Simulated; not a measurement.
# Grüneisen parameters and expansion of TaC (Fm-3m), part 2 of 3

Aim: how the vibrations of TaC shift with volume, and the expansion that follows.

DFT LDA, scalar-relativistic, plane waves, PAW; PAW set soft_1.

So far. Step 2 (Probe on a coarse mesh): The start is under -7.4 GPa at this level and looks like a metal on this mesh. Step 4 (Tight relaxation): The residual pressure is 1.1e-4 GPa, small enough for phonons.

The database entry behind the starting cell differs from later determinations by our own check (0.1 to 0.3 % short, probably kX units), so it need not match the best structure at ambient conditions.

## Step 5: Lattice dynamics at this volume, V/V0 1

Phonons at this volume give one point of F(V, T); meshes stay fixed along the series.

input.yaml

```yaml
crystal:
  lattice:
    - [0.0, 2.2068843923, 2.2068843923]
    - [2.2068843923, 0.0, 2.2068843923]
    - [2.2068843923, 2.2068843923, 0.0]
  atoms:
    - { symbol: Ta, position: [0.0, 0.0, 0.0] }
    - { symbol: C, position: [0.5, 0.5, 0.5] }
kpoints:
  mp_grid: { grid: [16, 16, 16] }
hamiltonian:
  xc: lda
  pseudopotentials: { kind: paw, paw: { folder: soft_1 }, xc_functional: pbe }
scf:
  occupations: { method: methfessel_paxton, width: 0.2 }
  lower_state_search: "off"
output:
  eigenvalues: true
phonons:
  method: dfpt
  qmesh: [4, 4, 4]
  temperatures: { t_max: 1000, t_step: 50 }
  qpath:
    path:
      - [[0.0, 0.0, 0.0], [0.5, 0.0, 0.5], [0.625, 0.25, 0.625]]
      - [[0.375, 0.375, 0.75], [0.0, 0.0, 0.0], [0.5, 0.5, 0.5], [0.5, 0.25, 0.75], [0.5, 0.0, 0.5]]
    npoints: 10
```

On the command line:

```console
> dft run input.yaml --threads 8 --pin off --max-ram 16384MiB --backend cpu --events-out ev --progress --plain --runs-dir out
```

Numbers of over 12 decimals in the logs are rounded to 6 here.

The log of the run:

```text
[...]
Crystal: 2 atoms, lattice volume = 21.497 Å³
Basis set: ecut = 420 eV, 411 PW (Γ), exchange–correlation on 48×48×48 points (8 copies of the dense FFT grid, shifted against one another)
Bands: 13, of which v1, the nominal top of the filled ones, is band 9 counted from 1 (8 counted from 0)
Symmetry: 48 space group operations
k-points: 145 of 4096
[...]
SCF iter   1: F=—  HF=-9928.647204 eV  |F-HF|=—  |Δ(HF+E_count)|=         —  Δρ=1.09e-1  dr2=3.54e0  ethr=3.10e-3  ⟨swp⟩=5.0  Hψ=20447  notcnv=0
automatic band count: the SCF goes on with 17 bands, as 13 were too few: they end inside the smearing window of the response
[...]
SCF iter   2: F=—  HF=-9928.248120 eV  |F-HF|=—  |Δ(HF+E_count)|=   3.99e-1  S|Δr|=    0.00e0  Δρ=8.08e-2  dr2=1.96e0  ethr=3.10e-3  ⟨swp⟩=1.7  Hψ=3795  notcnv=0  defer=127
[...]
SCF iter   8: F=-9927.733796 eV  HF=-9927.733796 eV  |F-HF|=5.46e-12  |Δ(HF+E_count)|=  3.82e-11  S|Δr|=    0.00e0  Δρ=1.81e-7  dr2=4.39e-12  ethr=1.00e-12  ⟨swp⟩=9.2  Hψ=13211  notcnv=0
SCF 1 converged in 8 iterations: F = -9927.733796 eV  dr2 = 4.39e-12
[...]
phonons: the bands overlap, so this run is a metal and interpolates without the dipole-dipole term. If the crystal is really an insulator or semiconductor, its LO-TO splitting is missing
NSCF: frozen V_eff on 145 k-points
[...]
DFPT response loops at q = (0, 0, 0) (fractional): preconditioner auto → Kerker (q_TF=auto, 2.624 Å⁻¹) (partly filled bands, converged f_vac=0.000); β = 1.00, the filter's whole step (`scf.mixing.beta` (0.50) is not read by the response loops under this deck's `scf.mixing.preconditioner`; to damp them name `kerker` or `kerker_dos`, under which they read `scf.mixing.beta`, and type it under 1.00, their step now; both keys bind the ground state too); Broyden in place of MSR1
[...]
SCF converged after 8 iterations
[...]
Free energy (F): -9927.733796 eV
[...]
Internal energy: -9927.736556 eV  (E = F + TS)
E sigma→0 (E₀):  -9927.734486 eV
Entropy (-TS):   0.002760 eV (1.380 meV/atom)
Fermi energy:    20.123754 eV
[...]
--- Band table (eV; the first three rows and the last of 145) ---
  k-point 0: bands = [... 5 lower, 18.7531, 18.7531, 18.7531, 19.6849, 19.6849, 19.6849, 20.8355, 20.8355, ... 4 higher]
  k-point 1: bands = [... 5 lower, 18.1634, 18.5144, 18.5144, 19.2853, 19.2853, 20.0473, 21.6999, 21.6999, ... 4 higher]
  k-point 2: bands = [... 5 lower, 17.1363, 17.6392, 17.6392, 19.4451, 19.4451, 20.4795, 23.0826, 23.0826, ... 4 higher]
  k-point 144: bands = [... 5 lower, 14.7728, 15.1528, 15.1528, 21.8173, 21.8173, 24.4136, 25.3304, 26.9110, ... 4 higher]
--- Phonons (Γ-DFPT): 2 representative perturbations + reference (Σ response iterations 6) ---
  ASR residual: 1.304e-4 → 0.000e0 eV/Å²; symmetrization residual: 9.263e-7 eV/Å²
  ASR residual per site (eV/Å²): 6.12e-5 1.30e-4
  Γ frequencies (cm⁻¹): 0.00 0.00 0.00 574.30 574.30 574.30
--- Phonons (arbitrary-q DFPT): 8 irreducible q on the 4×4×4 mesh ---
  q = [0.0000, 0.0000, 0.0000] (star 1, of the zone-centre solve; hermiticity 1.36e-7, symmetrization 5.46e-14): -0.00 -0.00 -0.00 574.30 574.30 574.30
  q = [0.0000, 0.0000, 0.2500] (star 8, 2 solved perturbations on 2176 of 4096 k-point pairs; hermiticity 1.67e-7, symmetrization 1.39e-13): 110.59 110.59 170.28 610.57 610.57 659.32
[...]
q = [0.0000, 0.2500, 0.2500] (star 6, 4 solved perturbations in 3616 linear systems a pass and spin channel, the states on 1160 of 4096 k-point pairs; hermiticity 1.14e-7, symmetrization 2.55e-14): 119.18 119.18 157.62 586.76 586.76 677.86
[...]
sum rule: each row above includes the acoustic sum rule's correction from the zone centre's row sums; it moved no ω² by more than (1.72 cm⁻¹)²
  mesh force constants: q→R imaginary residual 3.54e-18; ASR residual 1.304e-4 → 0.000e0 eV/Å²; symmetrization residual 2.132e-14 eV/Å²
  interpolated dispersion: 62 rows × 6 modes
  density of states and harmonic sums: on the 24×24×24 q-mesh, interpolated from the force constants of a 4×4×4 supercell (no non-analytic term)
  largest difference from the sums on the solved wave vectors: F 9.97e-3 eV, S 1.40e-5 and C_V 4.02e-6 eV/K
  zero-point energy: 0.144748 eV/cell   skipped modes (ω ≤ 0): 3   left out of the sums: 3.62e-5 of the cell's modes: C_V's classical limit lies that fraction below 3 k_B per atom; for a crystal, a wire or a layer, F and S can be off by more, and a phonons.interpolated_qmesh denser along its periods is the remedy for the sampling
```

Elapsed: 2.3 min, on 8 threads of Arm Neoverse V1, shared host; peak memory 3.2 GiB.

Numbers from this step:

```
Γ frequencies                            : 0, 0, 0, 574.3, 574.3, 574.3 cm⁻¹ (negative: imaginary)
lowest frequency on the path             : 0 cm⁻¹
zero-point energy                        : 0.1447 eV/cell
point group                              : m-3m
highest frequency                        : 706.7 cm⁻¹
Debye temperature from the second moment : 856 K
```

No LO-TO term. The phonon branches at the labelled points (cm⁻¹):

```csv
point,branch 1,branch 2,branch 3,branch 4,branch 5,branch 6
Γ,0,0,0,574,574,574
X,156,156,181,610,610,646
U,144,171,172,614,634,645
jump to K,144,171,172,614,634,645
Γ,0,0,0,574,574,574
L,100,100,154,647,647,707
W,143,170,170,615,615,650
X,156,156,181,610,610,646
```

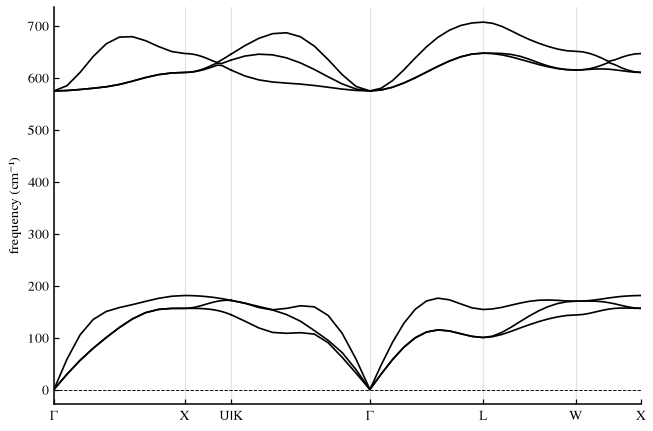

Phonon branches along the path.

The phonon density of states has structure finer than the step of the table below, so its rows give means over 50 cm⁻¹, whole bins alone (the curve runs from 5 to 705 cm⁻¹). Peaks (cm⁻¹: height): 165.0: 0.0672, 615.0: 0.0418, 675.0: 0.0249.

Tetrahedra on 24 24 24, mean over bins of 10 cm⁻¹. Phonon density of states against wavenumber; means over each step:

```csv
wavenumber (cm⁻¹),phonon density of states (1/cm⁻¹/cell)
50,7.0e-4
100,0.0146
150,0.0405
200,0.00420
250,0
300,0
350,0
400,0
450,0
500,0
550,2.0e-4
600,0.0243
650,0.0284
```

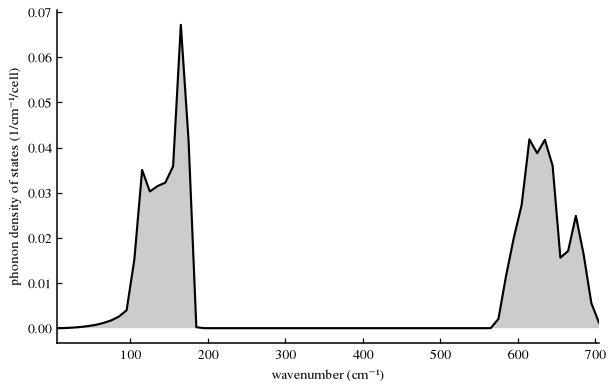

Phonon density of states, plotted against wavenumber.

Harmonic. Thermo, by row:

```csv
T (K),F_vib (meV/atom),S (J/mol-atom/K),C_V (J/mol-atom/K)
0,72.37,0,0
50,72.23,1.261,3.702
100,70.45,5.691,8.926
150,66.4,9.859,11.71
200,60.31,13.57,14.17
250,52.39,16.97,16.32
300,42.77,20.11,18.05
350,31.59,22.99,19.39
400,18.98,25.65,20.41
450,5.04,28.1,21.2
500,-10.12,30.37,21.8
550,-26.4,32.47,22.28
600,-43.74,34.43,22.66
650,-62.06,36.25,22.97
700,-81.3,37.96,23.22
750,-101.4,39.57,23.43
800,-122.3,41.09,23.6
850,-144,42.53,23.75
900,-166.4,43.89,23.87
950,-189.4,45.18,23.97
1000,-213.2,46.41,24.06
```

The modes has structure finer than the step of the table below, so its rows give means over 50 cm⁻¹, whole bins alone (the curve runs from -10 to 738 cm⁻¹). Peaks (cm⁻¹: height): C 638.8: 0.0421, 676.4: 0.0227; Ta 168.7: 0.0609.

Phonopy on the run's constants, 21x21x21 mesh, Gaussian sigma 5.3 cm⁻¹. Modes against wavenumber; means over each step; values in 1/cm⁻¹/cell:

```csv
wavenumber (cm⁻¹),C,Ta
50,3.9e-5,6.8e-4
100,2.0e-4,0.0144
150,3.8e-4,0.0399
200,3.8e-5,0.00446
250,0,0
300,0,0
350,0,0
400,0,0
450,0,0
500,0,0
550,2.7e-4,1.6e-5
600,0.0235,5.1e-4
650,0.0282,1.3e-4
700,0.00727,7.1e-6
```

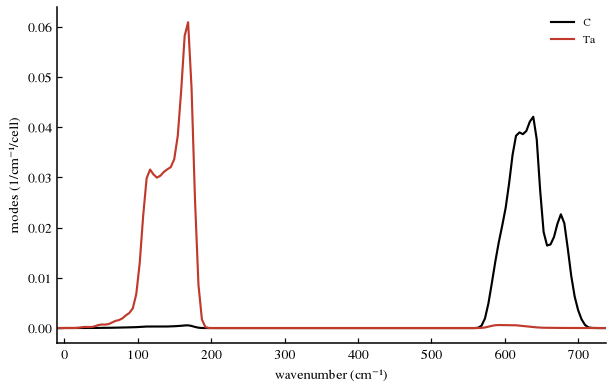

Modes against wavenumber.

No LO-TO term. Modes at Γ, with each element's share of the kinetic energy:

```csv
mode,frequency (cm⁻¹),symmetry,Ta %,C %
1,0.0,T1u,94,6
2,0.0,T1u,94,6
3,0.0,T1u,94,6
4,574.3,T1u,6,94
5,574.3,T1u,6,94
6,574.3,T1u,6,94
```

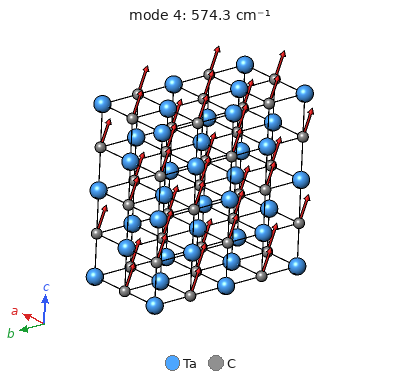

Displacement patterns of mode 4 at Γ; arrows are exaggerated. 1×2×2 conventional cells are drawn. Some periodic images of atoms are drawn too.

No mode is imaginary beyond numerical noise at the solved wavevectors.

## Step 6: A cell at another volume, V/V0 1.015

Symmetry fixes every atom, so a single point at the scaled cell gives the energy and pressure of this member.

input.yaml, the sections that differ from step 5:

```yaml
crystal:
  lattice:
    - [0.0, 2.2178640974, 2.2178640974]
    - [2.2178640974, 0.0, 2.2178640974]
    - [2.2178640974, 2.2178640974, 0.0]
  atoms:
    - { symbol: Ta, position: [0.0, 0.0, 0.0] }
    - { symbol: C, position: [0.5, 0.5, 0.5] }
output:
  forces: true
  stress: true
  eigenvalues: true
# kpoints, hamiltonian, scf: as in step 5
# phonons: removed
```

The log of the run:

```text
[...]
Crystal: 2 atoms, lattice volume = 21.819 Å³
Basis set: ecut = 420 eV, 411 PW (Γ)
Bands: 13, of which v1, the nominal top of the filled ones, is band 9 counted from 1 (8 counted from 0)
Symmetry: 48 space group operations
[...]
k-points: 145 of 4096
[...]
SCF iter   1: F=—  HF=-9928.626673 eV  |F-HF|=—  |Δ(HF+E_count)|=         —  Δρ=1.07e-1  dr2=3.50e0  ethr=3.10e-3  ⟨swp⟩=5.0  Hψ=9298  notcnv=0
[...]
SCF iter   6: F=-9927.728498 eV  HF=-9927.728498 eV  |F-HF|=6.25e-8  |Δ(HF+E_count)|=   5.05e-7  S|Δr|=    0.00e0  Δρ=2.24e-5  dr2=7.96e-8  ethr=5.88e-10  ⟨swp⟩=7.2  Hψ=9308  notcnv=0
SCF 1 converged in 6 iterations: F = -9927.728498 eV  dr2 = 7.96e-8
[...]
SCF converged after 6 iterations
[...]
Free energy (F): -9927.728498 eV
[...]
Internal energy: -9927.731379 eV  (E = F + TS)
E sigma→0 (E₀):  -9927.729218 eV
Entropy (-TS):   0.002880 eV (1.440 meV/atom)
Fermi energy:    19.800647 eV
[...]
--- Stress (GPa, compression-positive) ---
       -5.193159      -0.000000       0.000000
        0.000000      -5.193159       0.000000
        0.000000      -0.000000      -5.193159
  P = ⅓ Tr σ = -5.1932 GPa (-51.932 kbar)
--- Band table (eV; the first three rows and the last of 145) ---
  k-point 0: bands = [... 5 lower, 18.4552, 18.4552, 18.4552, 19.3687, 19.3687, 19.3687, 20.4921, 20.4921]
  k-point 1: bands = [... 5 lower, 17.8705, 18.2168, 18.2168, 18.9755, 18.9755, 19.7251, 21.3455, 21.3455]
  k-point 2: bands = [... 5 lower, 16.8516, 17.3516, 17.3516, 19.1340, 19.1340, 20.1483, 22.7067, 22.7067]
  k-point 144: bands = [... 5 lower, 14.5116, 14.8682, 14.8682, 21.4633, 21.4633, 23.9903, 24.8790, 26.4150]
```

Wall time 1.3 s (8 threads); peak memory 0.33 GiB.

Numbers from this step:

```
pressure        : -5.193 GPa
volume per atom : 10.91 Å³/atom
```

The run ends at a pressure of -5.19 GPa.

## Step 7: Phonons, V/V0 1.015

The same q-mesh and k-mesh are kept at every volume, so that much of their error can cancel in the differences.

Edit input.yaml of step 6 so:

```diff
@@ -17,4 +17,11 @@
 output:
-  forces: true
-  stress: true
   eigenvalues: true
+phonons:
+  method: dfpt
+  qmesh: [4, 4, 4]
+  temperatures: { t_max: 1000, t_step: 50 }
+  qpath:
+    path:
+      - [[0.0, 0.0, 0.0], [0.5, 0.0, 0.5], [0.625, 0.25, 0.625]]
+      - [[0.375, 0.375, 0.75], [0.0, 0.0, 0.0], [0.5, 0.5, 0.5], [0.5, 0.25, 0.75], [0.5, 0.0, 0.5]]
+    npoints: 10
```

The log of the run:

```text
[...]
Crystal: 2 atoms, lattice volume = 21.819 Å³
Basis set: ecut = 420 eV, 411 PW (Γ), exchange–correlation on 48×48×48 points (8 copies of the dense FFT grid, shifted against one another)
Bands: 13, of which v1, the nominal top of the filled ones, is band 9 counted from 1 (8 counted from 0)
Symmetry: 48 space group operations
k-points: 145 of 4096
[...]
k-point 144: bands = [... 5 lower, 14.5117, 14.8683, 14.8683, 21.4634, 21.4634, 23.9904, 24.8791, 26.4152, ... 4 higher]
[...]
ASR residual: 1.234e-4 → 0.000e0 eV/Å²; symmetrization residual: 9.689e-7 eV/Å²
  ASR residual per site (eV/Å²): 5.22e-5 1.23e-4
  Γ frequencies (cm⁻¹): 0.00 0.00 0.00 557.86 557.86 557.86
--- Phonons (arbitrary-q DFPT): 8 irreducible q on the 4×4×4 mesh ---
[...]
interpolated dispersion: 62 rows × 6 modes
[...]
[key lines of the parts left out:]
SCF converged after 8 iterations
Free energy (F): -9927.728499 eV
Fermi energy:    19.800754 eV
```

Elapsed: 2.3 min, on 8 threads; peak memory 3.2 GiB.

No LO-TO term. The phonon branches at the labelled points (cm⁻¹):

```csv
point,branch 1,branch 2,branch 3,branch 4,branch 5,branch 6
Γ,0,0,0,558,558,558
X,153,153,176,595,595,632
U,140,167,168,600,619,631
jump to K,140,167,168,600,619,631
Γ,0,0,0,558,558,558
L,94,94,148,632,632,693
W,138,166,166,600,600,637
X,153,153,176,595,595,632
```

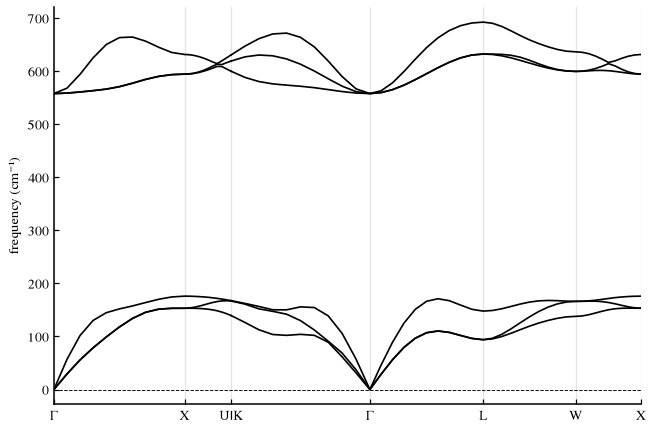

Phonon branches along the path.

No mode is imaginary beyond numerical noise at the solved wavevectors. The highest zone-centre mode (no LO–TO term) moved by -2.9 % for a volume change of +1.5 %.

## Step 8: A cell at another volume, V/V0 0.985

Symmetry fixes every atom, so a single point at the scaled cell gives the energy and pressure of this member.

The cell differs from the one that the last finished run ended in (a 3.137 → 3.105 Å, b 3.137 → 3.105 Å, c 3.137 → 3.105 Å).

input.yaml, the sections that differ from step 7:

```yaml
crystal:
  lattice:
    - [0.0, 2.1957943338, 2.1957943338]
    - [2.1957943338, 0.0, 2.1957943338]
    - [2.1957943338, 2.1957943338, 0.0]
  atoms:
    - { symbol: Ta, position: [0.0, 0.0, 0.0] }
    - { symbol: C, position: [0.5, 0.5, 0.5] }
output:
  forces: true
  stress: true
  eigenvalues: true
# kpoints, hamiltonian, scf: as in step 7
# phonons: removed
```

The log of the run:

```text
[...]
Crystal: 2 atoms, lattice volume = 21.174 Å³
Basis set: ecut = 420 eV, 411 PW (Γ)
Bands: 13, of which v1, the nominal top of the filled ones, is band 9 counted from 1 (8 counted from 0)
Symmetry: 48 space group operations
[...]
k-points: 145 of 4096
[...]
--- Band table (eV; the first three rows and the last of 145) ---
  k-point 0: bands = [... 5 lower, 19.0586, 19.0586, 19.0586, 20.0097, 20.0097, 20.0097, 21.1879, 21.1879]
  k-point 1: bands = [... 5 lower, 18.4639, 18.8198, 18.8198, 19.6031, 19.6031, 20.3778, 22.0638, 22.0638]
  k-point 2: bands = [... 5 lower, 17.4286, 17.9344, 17.9344, 19.7642, 19.7642, 20.8192, 23.4685, 23.4685]
  k-point 144: bands = [... 5 lower, 15.0410, 15.4464, 15.4464, 22.1807, 22.1807, 24.8486, 25.7947, 27.4212]
[key lines of the parts left out:]
SCF converged after 6 iterations
Free energy (F): -9927.728218 eV
Fermi energy:    20.455369 eV
P = ⅓ Tr σ = 5.6105 GPa (56.105 kbar)
```

Run time: 0.67 s. Hardware: 8 threads; peak memory 0.32 GiB; 3 s of CPU time.

The run ends at a pressure of 5.61 GPa.

## Step 9: Lattice dynamics at this volume, V/V0 0.985

The same q-mesh and k-mesh are kept at every volume, so that much of their error can cancel in the differences.

Edit input.yaml of step 8 so:

```diff
@@ -17,4 +17,11 @@
 output:
-  forces: true
-  stress: true
   eigenvalues: true
+phonons:
+  method: dfpt
+  qmesh: [4, 4, 4]
+  temperatures: { t_max: 1000, t_step: 50 }
+  qpath:
+    path:
+      - [[0.0, 0.0, 0.0], [0.5, 0.0, 0.5], [0.625, 0.25, 0.625]]
+      - [[0.375, 0.375, 0.75], [0.0, 0.0, 0.0], [0.5, 0.5, 0.5], [0.5, 0.25, 0.75], [0.5, 0.0, 0.5]]
+    npoints: 10
```

The log of the run:

```text
[...]
Crystal: 2 atoms, lattice volume = 21.174 Å³
Basis set: ecut = 420 eV, 411 PW (Γ), exchange–correlation on 48×48×48 points (8 copies of the dense FFT grid, shifted against one another)
Bands: 13, of which v1, the nominal top of the filled ones, is band 9 counted from 1 (8 counted from 0)
Symmetry: 48 space group operations
k-points: 145 of 4096
[...]
k-point 144: bands = [... 5 lower, 15.0411, 15.4464, 15.4464, 22.1808, 22.1808, 24.8486, 25.7947, 27.4212, ... 4 higher]
[...]
ASR residual: 1.425e-4 → 0.000e0 eV/Å²; symmetrization residual: 9.366e-7 eV/Å²
  ASR residual per site (eV/Å²): 6.57e-5 1.43e-4
  Γ frequencies (cm⁻¹): 0.00 0.00 0.00 591.01 591.01 591.01
--- Phonons (arbitrary-q DFPT): 8 irreducible q on the 4×4×4 mesh ---
[...]
interpolated dispersion: 62 rows × 6 modes
[...]
[key lines of the parts left out:]
SCF converged after 8 iterations
Free energy (F): -9927.728218 eV
Fermi energy:    20.455381 eV
```

Wall time 2.3 min (8 threads); peak memory 3.1 GiB.

No LO-TO term. Phonon branches along the path, in cm⁻¹:

```csv
point,branch 1,branch 2,branch 3,branch 4,branch 5,branch 6
Γ,0,0,0,591,591,591
X,159,159,186,626,626,661
U,148,176,176,629,648,660
jump to K,148,176,176,629,648,660
Γ,0,0,0,591,591,591
L,106,106,160,662,662,721
W,149,174,174,630,630,665
X,159,159,186,626,626,661
```

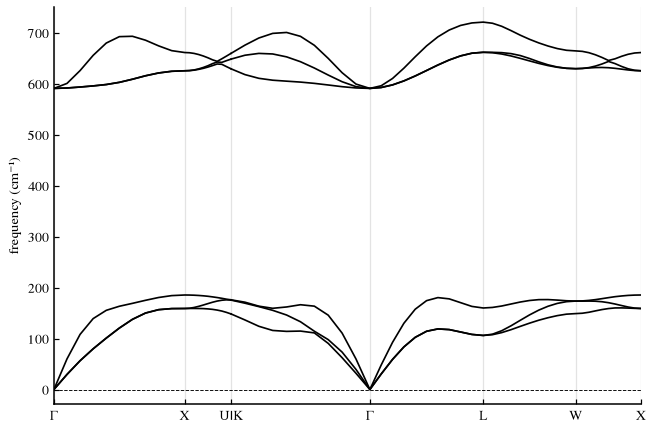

Phonon branches along the path.

No mode is imaginary beyond numerical noise at the solved wavevectors. The highest zone-centre mode (no LO–TO term) moved by +2.9 % for a volume change of -1.5 %.

## Step 10: A cell at another volume, V/V0 1.03

Symmetry fixes every atom, so a single point at the scaled cell gives the energy and pressure of this member.

input.yaml, the sections that differ from step 9:

```yaml
crystal:
  lattice:
    - [0.0, 2.228736154, 2.228736154]
    - [2.228736154, 0.0, 2.228736154]
    - [2.228736154, 2.228736154, 0.0]
  atoms:
    - { symbol: Ta, position: [0.0, 0.0, 0.0] }
    - { symbol: C, position: [0.5, 0.5, 0.5] }
output:
  forces: true
  stress: true
  eigenvalues: true
# kpoints, hamiltonian, scf: as in step 9
# phonons: removed
```

The log of the run:

```text
[...]
Crystal: 2 atoms, lattice volume = 22.141 Å³
Basis set: ecut = 420 eV, 411 PW (Γ)
Bands: 13, of which v1, the nominal top of the filled ones, is band 9 counted from 1 (8 counted from 0)
Symmetry: 48 space group operations
[...]
k-points: 145 of 4096
[...]
--- Band table (eV; the first three rows and the last of 145) ---
  k-point 0: bands = [... 5 lower, 18.1647, 18.1647, 18.1647, 19.0610, 19.0610, 19.0610, 20.1577, 20.1577]
  k-point 1: bands = [... 5 lower, 17.5852, 17.9267, 17.9267, 18.6737, 18.6737, 19.4114, 21.0004, 21.0004]
  k-point 2: bands = [... 5 lower, 16.5745, 17.0715, 17.0715, 18.8307, 18.8307, 19.8256, 22.3408, 22.3408]
  k-point 144: bands = [... 5 lower, 14.2572, 14.5921, 14.5921, 21.1182, 21.1182, 23.5785, 24.4402, 25.9331]
[key lines of the parts left out:]
SCF converged after 6 iterations
Free energy (F): -9927.713157 eV
Fermi energy:    19.485879 eV
P = ⅓ Tr σ = -9.9962 GPa (-99.962 kbar)
```

Elapsed: 0.63 s, on 8 threads; peak memory 0.33 GiB.

The run ends at a pressure of -10.00 GPa.

[end of part 2 of 3]

[Logs are printed without paths, hosts, clocks, repeated set-up lines and the standing remarks that a program may print on its own settings, such as how far it seeks lower states.]

[Hosts, paths, dates, database ids (printed as entryN), source tags and the programs' standing remarks are cut or masked in the printed files.]

[A step with changed settings may run another functional than the one named; its input shows which.]

[Of the runs on displaced cells, only some may be shown.]
